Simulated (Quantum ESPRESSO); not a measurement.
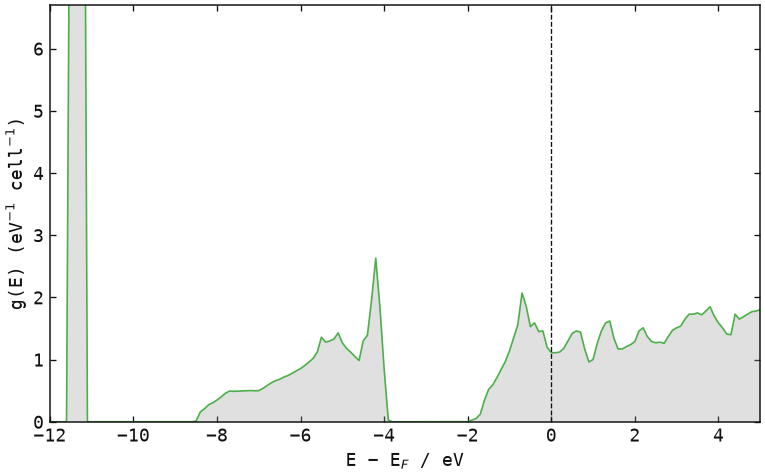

Density of states. Energies are counted from the Fermi level.

Input of the run:

pw.in:
```
&CONTROL
  calculation = 'scf'
  prefix = 'pwscf'
  outdir = './tmp'
  pseudo_dir = './pseudo'
  tprnfor = .true.
  tstress = .true.
  disk_io = 'low'
/
&SYSTEM
  ibrav = 0
  A = 3.65213896
  nat = 2
  ntyp = 2
  ecutwfc = 106
  nbnd = 30
  input_dft = 'blyp'
  occupations = 'smearing'
  smearing = 'mp'
  degauss = 0.00999582
  vdw_corr = 'grimme-d3'
  dftd3_version = 4
/
&ELECTRONS
  conv_thr = 4d-10
  electron_maxstep = 120
  mixing_beta = 0.5
/
ATOMIC_SPECIES
Tl   204.3800 Tl.upf
Ga    69.7230 Ga.upf
CELL_PARAMETERS alat
   1.0000000000    0.0000000000    0.0000000000
  -0.5000000000    0.8660254045    0.0000000000
   0.0000000000    0.0000000000    1.6068100925
ATOMIC_POSITIONS alat
Tl    -0.0000000050    0.5773502725    0.8034050462
Ga     0.0000000000    0.0000000000    0.0000000000
K_POINTS automatic
8 8 5 0 0 0
```

pp_density.in:
```
&INPUTPP
  prefix = 'pwscf'
  outdir = './tmp'
  filplot = 'density.dat'
  plot_num = 0
/
&PLOT
  nfile = 1
  filepp(1) = 'density.dat'
  iflag = 3
  output_format = 6
  fileout = 'density.cube'
/
```

pp_potential.in:
```
&INPUTPP
  prefix = 'pwscf'
  outdir = './tmp'
  filplot = 'potential.dat'
  plot_num = 11
/
&PLOT
  nfile = 1
  filepp(1) = 'potential.dat'
  iflag = 3
  output_format = 6
  fileout = 'potential.cube'
/
```

pp_elf.in:
```
&INPUTPP
  prefix = 'pwscf'
  outdir = './tmp'
  filplot = 'elf.dat'
  plot_num = 8
/
&PLOT
  nfile = 1
  filepp(1) = 'elf.dat'
  iflag = 3
  output_format = 6
  fileout = 'elf.cube'
/
```

nscf.in:
```
&CONTROL
  calculation = 'nscf'
  prefix = 'pwscf'
  outdir = './tmp'
  pseudo_dir = './pseudo'
  disk_io = 'low'
/
&SYSTEM
  ibrav = 0
  A = 3.65213896
  nat = 2
  ntyp = 2
  ecutwfc = 106
  nbnd = 30
  input_dft = 'blyp'
  occupations = 'tetrahedra_opt'
  vdw_corr = 'grimme-d3'
  dftd3_version = 4
/
&ELECTRONS
  conv_thr = 1d-08
  electron_maxstep = 120
  mixing_beta = 0.5
/
ATOMIC_SPECIES
Tl   204.3800 Tl.upf
Ga    69.7230 Ga.upf
CELL_PARAMETERS alat
   1.0000000000    0.0000000000    0.0000000000
  -0.5000000000    0.8660254045    0.0000000000
   0.0000000000    0.0000000000    1.6068100925
ATOMIC_POSITIONS alat
Tl    -0.0000000050    0.5773502725    0.8034050462
Ga     0.0000000000    0.0000000000    0.0000000000
K_POINTS automatic
12 12 8 0 0 0
```

projwfc.in:
```
&PROJWFC
  prefix = 'pwscf'
  outdir = './tmp'
  filpdos = 'p'
  Emin = -7
  Emax = 18
  DeltaE = 0.05
/
```

System: TlGa, space group P-6m2 (No. 187), 2 atoms in the cell.

Quantum ESPRESSO 7.5; BLYP with D3(BJ) dispersion, PseudoDojo 0.4.1 SR LDA stringent, no spin polarisation, no spin-orbit coupling, 8×8×5 k mesh in the self-consistent step, 1442 eV cutoff, Methfessel-Paxton smearing of 0.14 eV.

Metal or insulator, and how many states lie at the Fermi level?

Answer. It is a metal. The density of states at the Fermi level is about 1.2 per eV and cell (mean within 0.25 eV), or 0.6 per atom.

The density of states was taken with the optimised tetrahedron method. The potentials were made for another functional. Spin-orbit coupling is left out, which matters for Tl. The k mesh is thin for a metal, so its Fermi level is uncertain. The cell was built by a generator and needn't be a form met in nature.

The Quantum ESPRESSO run behind this (2 atoms in its input) took 3.3 min on one thread of Intel Xeon Platinum 8375C (Ice Lake). The host was shared with other jobs.
